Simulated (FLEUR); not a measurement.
# Energy of ZrTiN2 along an even scaling of the cell

System: ZrTiN2 (4 atoms in the cell).
Method: Kohn-Sham DFT of a periodic cell, LDA, all-electron, no spin polarisation (FLEUR MaX-R8.1 (later development tree)).

The 5 runs differ only in the geometry, by an even scaling of the cell at fixed fractional positions. The structure derives from a Materials Project entry.

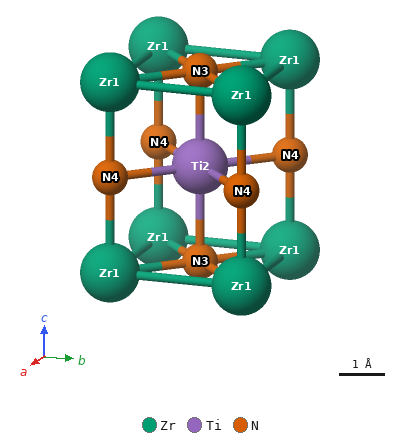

Figure 1. The structure of run 3 (ball-and-stick view of the cell of the calculation, seen slightly off an axis; atoms are numbered from 1 in the order of the input). An atom can appear more than once, as a periodic image.

## Input of run 3
```
<?xml version="1.0" encoding="UTF-8" standalone="no"?>
<fleurInput fleurInputVersion="0.39">
   <comment>
      ZrTiN2                                                                                              
   </comment>
   <calculationSetup>
      <cutoffs Kmax="4.83" Gmax="15.0" GmaxXC="15.0" numbands="0"/>
      <scfLoop itmax="60" minDistance="0.00001" maxIterBroyd="15" imix="Anderson" alpha="0.05" precondParam="0.0" spinf="2.0" sdNocoIR="T"/>
      <coreElectrons ctail="T" frcor="F" kcrel="0" coretail_lmax="0"/>
      <xcFunctional name="vwn" relativisticCorrections="F"/>
      <magnetism jspins="1"/>
      <soc l_soc="F" theta="0.0" phi="0.0" spav="F"/>
      <expertModes spex="0" secvar="F"/>
      <geometryOptimization l_f="F" forcealpha="1.0" forcemix="BFGS" epsdisp="0.00001" epsforce="0.00001"/>
      <ldaU l_linMix="F" mixParam="0.05" spinf="1.0"/>
   </calculationSetup>
   <cell>
      <bzIntegration valenceElectrons="34.0" mode="hist" fermiSmearingEnergy="0.00183747">
         <kPointListSelection listName="default-1"/>
         <!-- k-points included here -->
         <xi:include xmlns:xi="http://www.w3.org/2001/XInclude" href="kpts.xml"> </xi:include>
      </bzIntegration>
      <!-- symmetry operations included here -->
      <xi:include xmlns:xi="http://www.w3.org/2001/XInclude" href="sym.xml"> </xi:include>
      <bulkLattice scale="1.0000000000">
         <bravaisMatrix>
            <row-1>    5.9691591679973772     0.0000000000000000     0.0000000000000000</row-1>
            <row-2>    0.0000000000000000     5.9691591679973772     0.0000000000000000</row-2>
            <row-3>    0.0000000000000000     0.0000000000000000     8.4275416780120089</row-3>
         </bravaisMatrix>
      </bulkLattice>
   </cell>
   <atomSpecies>
      <species name="Zirconium (Zr)" element="Zr" atomicNumber="40">
         <mtSphere radius="2.29" gridPoints="783" logIncrement="0.016"/>
         <atomicCutoffs lmax="9" lnonsphr="9"/>
         <electronConfig flipSpins="F">
            <coreConfig>(1s1/2) (2s1/2) (2p1/2) (2p3/2) (3s1/2) (3p1/2) (3p3/2) (3d3/2) (3d5/2)</coreConfig>
            <valenceConfig>(4s1/2) (4p1/2) (4p3/2) (5s1/2) (4d3/2) (4d5/2)</valenceConfig>
            <stateOccupation state="(4d3/2)" spinUp="0.400000" spinDown="0.400000"/>
            <stateOccupation state="(4d5/2)" spinUp="0.600000" spinDown="0.600000"/>
         </electronConfig>
         <energyParameters s="5" p="5" d="4" f="4"/>
         <lo type="SCLO" l="0" n="4" eDeriv="0"/>
         <lo type="SCLO" l="1" n="4" eDeriv="0"/>
         <lo type="SCLO" l="1" n="4" eDeriv="1"/>
         <lo type="SCLO" l="2" n="4" eDeriv="2"/>
         <lo type="SCLO" l="3" n="4" eDeriv="2"/>
      </species>
      <species name="Titanium (Ti)" element="Ti" atomicNumber="22">
         <mtSphere radius="2.29" gridPoints="783" logIncrement="0.015"/>
         <atomicCutoffs lmax="9" lnonsphr="9"/>
         <electronConfig flipSpins="F">
            <coreConfig>(1s1/2) (2s1/2) (2p1/2) (2p3/2)</coreConfig>
            <valenceConfig>(3s1/2) (3p1/2) (3p3/2) (4s1/2) (3d3/2) (3d5/2)</valenceConfig>
            <stateOccupation state="(3d3/2)" spinUp="0.400000" spinDown="0.400000"/>
            <stateOccupation state="(3d5/2)" spinUp="0.600000" spinDown="0.600000"/>
         </electronConfig>
         <energyParameters s="4" p="4" d="3" f="4"/>
         <lo type="SCLO" l="0" n="3" eDeriv="0"/>
         <lo type="SCLO" l="1" n="3" eDeriv="0"/>
         <lo type="SCLO" l="1" n="3" eDeriv="1"/>
         <lo type="SCLO" l="2" n="3" eDeriv="2"/>
         <lo type="SCLO" l="3" n="4" eDeriv="2"/>
      </species>
      <species name="Nitrogen (N)" element="N" atomicNumber="7">
         <mtSphere radius="1.49" gridPoints="509" logIncrement="0.021"/>
         <atomicCutoffs lmax="8" lnonsphr="8"/>
         <electronConfig flipSpins="F">
            <coreConfig>(1s1/2)</coreConfig>
            <valenceConfig>(2s1/2) (2p1/2) (2p3/2)</valenceConfig>
            <stateOccupation state="(2p1/2)" spinUp="0.500000" spinDown="0.500000"/>
            <stateOccupation state="(2p3/2)" spinUp="1.000000" spinDown="1.000000"/>
         </electronConfig>
         <energyParameters s="2" p="2" d="3" f="4"/>
         <lo type="SCLO" l="0" n="2" eDeriv="2"/>
         <lo type="SCLO" l="1" n="2" eDeriv="2"/>
         <lo type="SCLO" l="2" n="3" eDeriv="2"/>
      </species>
   </atomSpecies>
   <atomGroups>
      <atomGroup species="Zirconium (Zr)">
         <relPos label="                   1">.0000000000 .0000000000 .0000000000</relPos>
         <force calculate="T" relaxXYZ="TTT"/>
      </atomGroup>
      <atomGroup species="Titanium (Ti)">
         <relPos label="                   2">1.000/2.000 1.000/2.000 1.000/2.000</relPos>
         <force calculate="T" relaxXYZ="TTT"/>
      </atomGroup>
      <atomGroup species="Nitrogen (N)">
         <relPos label="                   3">1.000/2.000 1.000/2.000 .0000000000</relPos>
         <force calculate="T" relaxXYZ="TTT"/>
      </atomGroup>
      <atomGroup species="Nitrogen (N)">
         <relPos label="                   4">.0000000000 .0000000000 1.000/2.000</relPos>
         <force calculate="T" relaxXYZ="TTT"/>
      </atomGroup>
   </atomGroups>
   <output dos="F" band="F" slice="F">
      <checks vchk="F" cdinf="F"/>
      <bandDOS minEnergy="-.5*Htr" maxEnergy="0.5*Htr" sigma="0.015" storeEVData="T"/>
      <vacuumDOS vacdos="F" integ="F" star="F" nstars="0" locx1="0.0" locy1="0.0" locx2="0.0" locy2="0.0" nstm="0" tworkf="0.0"/>
      <unfoldingBand unfoldBand="F" supercellX="1" supercellY="1" supercellZ="1"/>
      <plotting iplot="0" polar="F">
         <plot TwoD="T" vec1="  1.0  0.0  0.0" vec2="  0.0  1.0  0.0" vec3="  0.0  0.0  1.0" zero="  0.0  0.0  0.0" file="plot"/>
      </plotting>
      <chargeDensitySlicing numkpt="0" minEigenval="0.0" maxEigenval="0.0" nnne="0" pallst="F"/>
      <specialOutput eonly="F"/>
      <moessbauerParams electricFieldGradient="T" isomerShift="T" coreHyperfine="T" valenceHyperfine="T"/>
      <magneticCircularDichroism mcd="F" energyLo="-10.0" energyUp="0.0"/>
   </output>
  <!-- We include the file relax.xml here to enable relaxations (see documentation) -->
  <xi:include xmlns:xi="http://www.w3.org/2001/XInclude" href="relax.xml"> <xi:fallback/> </xi:include>
</fleurInput>
```

Command:
```bash
inpgen -f crystal.txt -profile fastHighL; fleur_MPI
```

Lattice vectors (Å) and fractional positions of run 3:
```
   3.158743    0.000000    0.000000
   0.000000    3.158743    0.000000
   0.000000    0.000000    4.459663
Zr  0.000000  0.000000  0.000000
Ti  0.500000  0.500000  0.500000
N   0.500000  0.500000  0.000000
N   0.000000  0.000000  0.500000
```

Run 2 has the same physical settings and fractional positions; its lattice vectors (Å) are:
```
   3.116052    0.000000    0.000000
   0.000000    3.116052    0.000000
   0.000000    0.000000    4.399390
```

## Results, with one run withheld

| run | volume per atom (Å³) | free energy per atom, from the lowest run given (meV) |
| --- | --- | --- |
| 1 | 10.457 | 0.00 |
| 2 | 10.679 | ? |
| 3 | 11.124 | 33.14 |
| 4 | 11.569 | 87.71 |
| 5 | 11.792 | 122.75 |

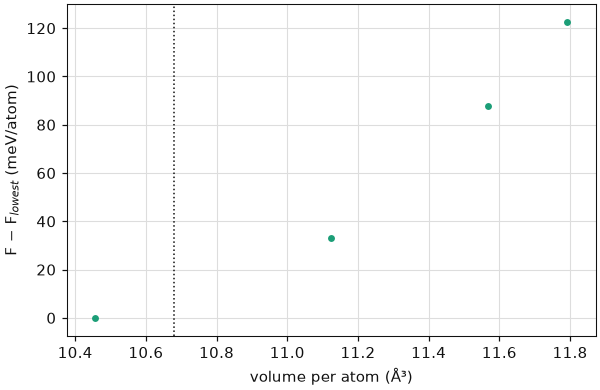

Figure 2. Free energy per atom of the runs given; the dotted line marks run 2.

What should run 2 give?

A quadratic polynomial in V^(−2/3) (the Birch–Murnaghan form), fitted to the 4 runs given, misses them by at most 0.07 meV per atom. With x = V^(−2/3) − 0.19958 Å⁻², it reads F = 42.526 − 9070.2 x + 4.8344e+05 x² (meV per atom). At run 2 it gives 3.64 meV per atom, and the run itself gives 3.53. The fit has its minimum at 10.469 Å³ per atom, where V d²F/dV² gives 287 GPa. Cell shape and fractional positions are held, so this is the stiffness under even scaling; the relaxed bulk modulus wasn't computed.

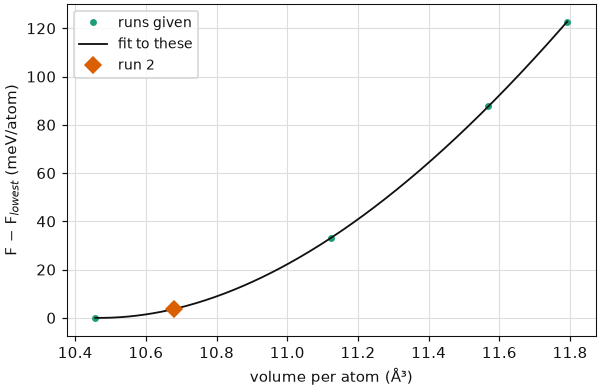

Figure 3. The fit and the withheld run.

## Output (run 2)
```
Welcome to FLEUR        (www.flapw.de)
      MaX-Release 8.1          (www.max-centre.eu)

 ========== k-point set info ==========
 Selected k-point list: default-1
 k-point list type: mesh
 8 x 8 x 6
 Number of k points: 60

 ------------Calculation Setup---------------------------
 Number of MPI-tasks      :            1
 Number of PE/node        :            1
 Number of OMP-threads    :            1
 Most efficient MPI parallelization for:
           1           2           3           4           5           6          10          12          15          20          30          60
 Additional eigenvalue parallelization possible
 Number of basis functions:          720
 Approximate size of matrices (H+S) per k-point:         0.008 GB
 --------------------------------------------------------

 Iteration:     1   Distance:      27.79280682 me/bohr^3

 Iteration:     2   Distance:      22.66648396 me/bohr^3

 Iteration:     3   Distance:       8.40584231 me/bohr^3

 Iteration:     4   Distance:       8.46653790 me/bohr^3

 Iteration:     5   Distance:       7.31883448 me/bohr^3

 Iteration:     6   Distance:       2.66877754 me/bohr^3

 Iteration:     7   Distance:       1.33647870 me/bohr^3

 Iteration:     8   Distance:       0.46307959 me/bohr^3

 Iteration:     9   Distance:       0.35417039 me/bohr^3

 Iteration:    10   Distance:       0.13977518 me/bohr^3

 Iteration:    11   Distance:       0.09901104 me/bohr^3

 Iteration:    12   Distance:       0.00888127 me/bohr^3

 Iteration:    13   Distance:       0.00877980 me/bohr^3

 Iteration:    14   Distance:       0.00315144 me/bohr^3

 Iteration:    15   Distance:       0.00304138 me/bohr^3

 Iteration:    16   Distance:       0.00219156 me/bohr^3

 Iteration:    17   Distance:       0.00090253 me/bohr^3

 Iteration:    18   Distance:       0.00038050 me/bohr^3

 Iteration:    19   Distance:       0.00011782 me/bohr^3

 Iteration:    20   Distance:       0.00004936 me/bohr^3

 Iteration:    21   Distance:       0.00003887 me/bohr^3

 Iteration:    22   Distance:       0.00001917 me/bohr^3

 Iteration:    23   Distance:       0.00000275 me/bohr^3

 ********************************************************************
 Run finished successfully
 Stop message:
   all done
 ********************************************************************
```

Cost: 5 timed runs behind this (LDA equation of state; inputs of 4 atoms) needed 4.5 to 5.5 min of wall time each (median 5.2 min), on one thread of Arm Neoverse V1. The hosts were shared, so the times are rough.
